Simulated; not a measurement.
# GeNH₆ (charge +1): single-point calculation

The run: single-point calculation of GeNH₆, charge +1, SMILES [NH3+][GeH3]. Method and program: RKS r2SCAN-D4/def2-TZVPP.

The geometry is a minimum found at another level. The geometry comes from this level: PBE0-D4/def2-TZVP.

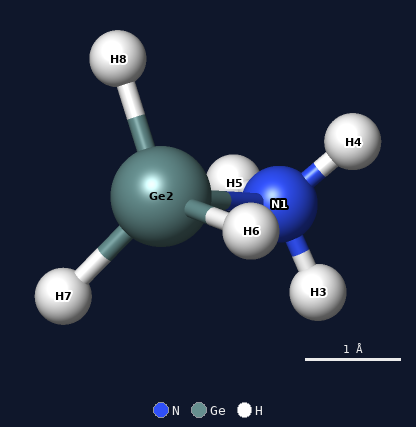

**Figure 1.** The structure as given in the input (ball-and-stick view, seen at a tilt; atoms are numbered from 1 in the order of the input). Sticks mark near contacts. Bond lengths as drawn: Ge–H 1.52 Å, Ge–N 2.01 Å and H–N 1.02 Å.

**Input file**
```yaml
crystal:
  periodic: [false, false, false]
  atoms:
    - {symbol: N, position_ang: [-0.341941, -0.062245, -0.908250]}
    - {symbol: Ge, position_ang: [0.365170, 0.066480, 0.969934]}
    - {symbol: H, position_ang: [-0.235271, 0.818134, -1.412579]}
    - {symbol: H, position_ang: [-1.334226, -0.298816, -0.922242]}
    - {symbol: H, position_ang: [0.145861, -0.778516, -1.446572]}
    - {symbol: H, position_ang: [-0.511383, 1.174863, 1.533441]}
    - {symbol: H, position_ang: [1.821139, 0.420635, 0.707015]}
    - {symbol: H, position_ang: [0.090661, -1.340515, 1.479252]}
basis:
  gaussian: {orbitals: def2-TZVPP}
total_charge: 1
hamiltonian: {xc: r2scan, dispersion: d4}
```

Hardware: 2 threads of Arm Neoverse V1, 95 GiB of memory available, shared host.

Run as:
```bash
dft run in.yaml --threads 2 --pin off --events-out ev --progress --plain --max-ram 4352MiB
```

**Output**
```
Functional definition: r2SCAN
  name "r2SCAN"
  cite "Furness, Kaplan, Ning, Perdew & Sun, J. Phys. Chem. Lett. 11, 8208 (2020) doi:10.1021/acs.jpclett.0c02405"
  cite "Furness, Kaplan, Ning, Perdew & Sun, J. Phys. Chem. Lett. 11, 9248 (2020) doi:10.1021/acs.jpclett.0c03077"
  parent r2scan
  parameter k0 = 0.174
  parameter k1 = 0.065
  parameter a1 = 4.9479
  exchange = r2scan_x(k0 = k0, k1 = k1, a1 = a1)
  correlation = r2scan_c
867 factors; their error is unknown
mean field evaluation 1: about -58086.5940 eV, gradient 8.5e1 eV
mean field evaluation 2: about -58067.4735 eV, gradient 1.1e2 eV
mean field evaluation 4: about -58099.0516 eV, gradient 4.0e0 eV
mean field evaluation 8: about -58099.0810 eV, gradient 2.3e-1 eV
mean field evaluation 16: about -58099.0651 eV, gradient 3.4e-5 eV
mean field -58099.06512874 eV, -2135.1012625205 hartree, gradient 3.4e-5 eV, S^2 0.000000; 0 other end points of the search recorded, 0 dependent functions left out
reference -58099.06513884 eV, -2135.1012628916 hartree; 22, 22 occupied and 141, 141 virtual orbitals, 867 factors
Total energy: -58099.08288689 eV, -2135.1019151203 hartree
```

**Results in brief**

```json
{"quantity": "outcome", "value": "converged"}
{"quantity": "total energy", "value": "−58099.0829 eV"}
{"quantity": "mean-field energy", "value": "−58099.0651 eV"}
{"quantity": "dispersion energy", "value": "−0.0177 eV"}
{"quantity": "SCF solution under orbital rotations", "value": "stable"}
{"quantity": "wall time", "value": "3.3 s (CPU time 6.2 s)"}
{"quantity": "peak memory", "value": "0.17 GiB"}
```
